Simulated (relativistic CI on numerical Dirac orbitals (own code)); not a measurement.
```
atom La  Z=57  charge=2  electrons=55
nucleus A=139  rms_radius_fm=4.8550
hamiltonian dirac-coulomb  breit=on  qed=on  c_scale=1
orbitals kli  potential=per-configuration
slater_scale 0.85
correlation none
mixing on
configurations
  [Xe] 5d
  [Xe] 4f
  [Xe] 6s
  [Xe] 6p
  [Xe] 5f
  [Xe] 5g
  [Xe] 7s
  [Xe] 6d
  [Xe] 7p
  [Xe] 8s
  [Xe] 7d
  [Kr] 4d10 5s2 5p5 5d2
  [Xe] 6f
  [Xe] 8p
end
```

Run as (the task file carries these settings):
```bash
python run_levels.py task.json out
```

The calculation used relativistic CI on Dirac orbitals, KLI exchange-only orbitals, Breit term, model QED, valence Slater integrals scaled by 0.85 (in-house radial CI code).

The plot shows absorption lines from the lowest level (oscillator strengths f):

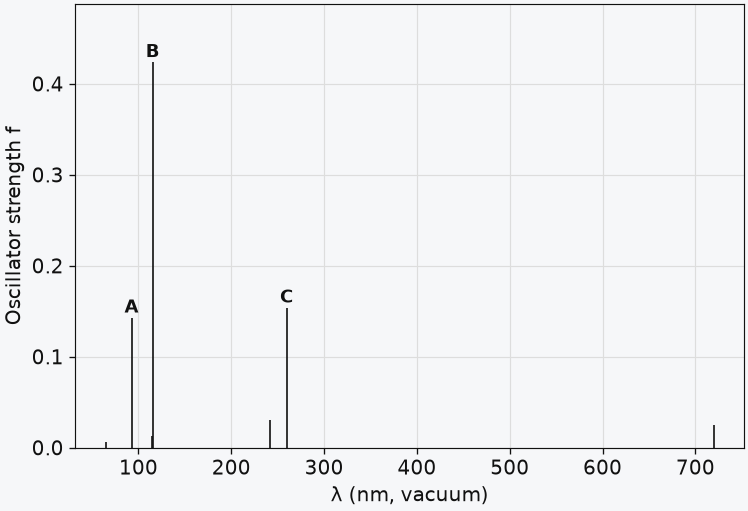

The lettered lines are A: 5p⁶ 6f ²F°₅/₂ ← 5p⁶ 5d ²D₃/₂, 92.54 nm, f = 0.14; B: 5p⁶ 5f ²F°₅/₂ ← 5p⁶ 5d ²D₃/₂, 115.4 nm, f = 0.42; C: 5p⁶ 6p ²P°₁/₂ ← 5p⁶ 5d ²D₃/₂, 259.5 nm, f = 0.15. The strongest, B, lies in the extreme ultraviolet region.

Limits of the model: near-neutral ion: configurations can be misplaced by up to about 10000 cm⁻¹, over 20000 where the f count changes; rates and lifetimes follow the computed energies and can be off by orders of magnitude; the fine structure of a weakly bound d or f electron outside closed shells is too small or inverted; only a limited list of configurations is included, so lower levels can be missing; only lines among the lowest 32 of 68 levels are drawn, so those from 5p⁵ 5d² are incomplete.

Cost: the run behind this needed 1.8 s of wall time on one thread of Arm Neoverse N1. The host was shared, so the time is rough.
